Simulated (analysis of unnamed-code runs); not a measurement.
# A hopping polaron: electron on Fe in FeSO₄

In FeSO₄ (Cmcm) one electron was added, which traps itself on an Fe atom with the lattice distorted round it. The picture follows the energy (PBEsol+U, 96 atoms) while all atoms move in a straight line from the structure with the electron on one atom to that with it on another, 3.3 Å away, keeping the lowest state found at each point.

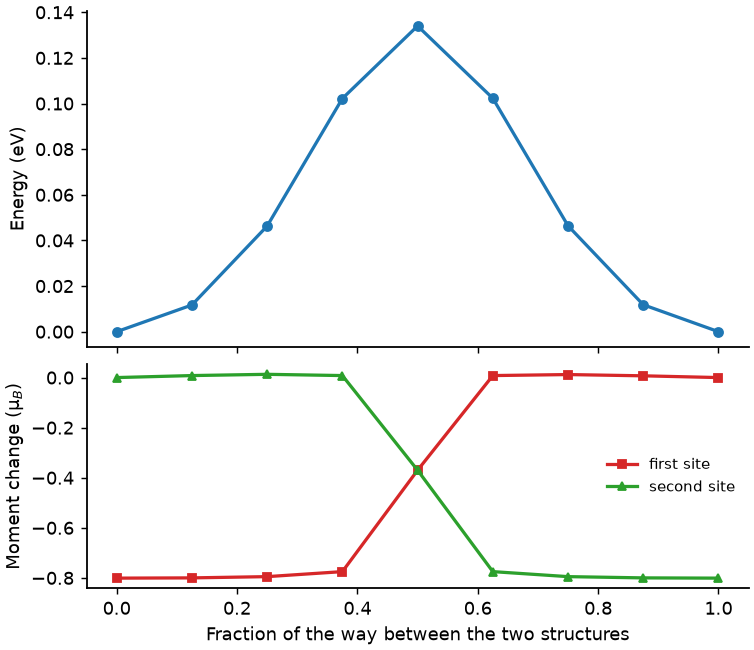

The energy rises to 0.13 eV halfway, and both ends are alike. At the start the electron sits on the first Fe atom, whose moment differs from that in the host by −0.80 μB; at the end it sits on the second. At the top both atoms share it (−0.37 and −0.37 μB). The host's moments were all set parallel; with another order the hop can cost something else. The straight line between the structures isn't the lowest path, and only a few of its points were run, so this is a rough figure for the barrier. Both the trapping and the barrier depend on the U that was chosen. Whether FeSO₄ takes this structure at room conditions isn't tested here.

Values given without a source come from calculations.

Wall times in the study that this comes from, which may hold more runs than are used here (PBEsol+U, spin-polarised, FeSO4, cutoff 420 eV), all on 1 × NVIDIA GB200 (shared by up to 2 runs) with 32 threads of Arm Neoverse V2, shared host:

| run | atoms | charge | k-mesh | runs | wall time |
| --- | --- | --- | --- | --- | --- |
| cell relaxation | 12 | 0 | 6×6×5 | 1 | 14 s |
| relaxation of atoms | 96 | 0 | 1×1×1 | 1 | 9.4 s |
| relaxation of atoms | 96 | -1 | 1×1×1 | 2 | 20 to 21 s each |
| SCF, from a saved state | 96 | -1 | 1×1×1 | 10 | 3 to 19 s each |
| SCF | 96 | -1 | 1×1×1 | 1 | 35 s |

Each time is that of one step. Some steps read the files of earlier runs, which need not all be listed here.
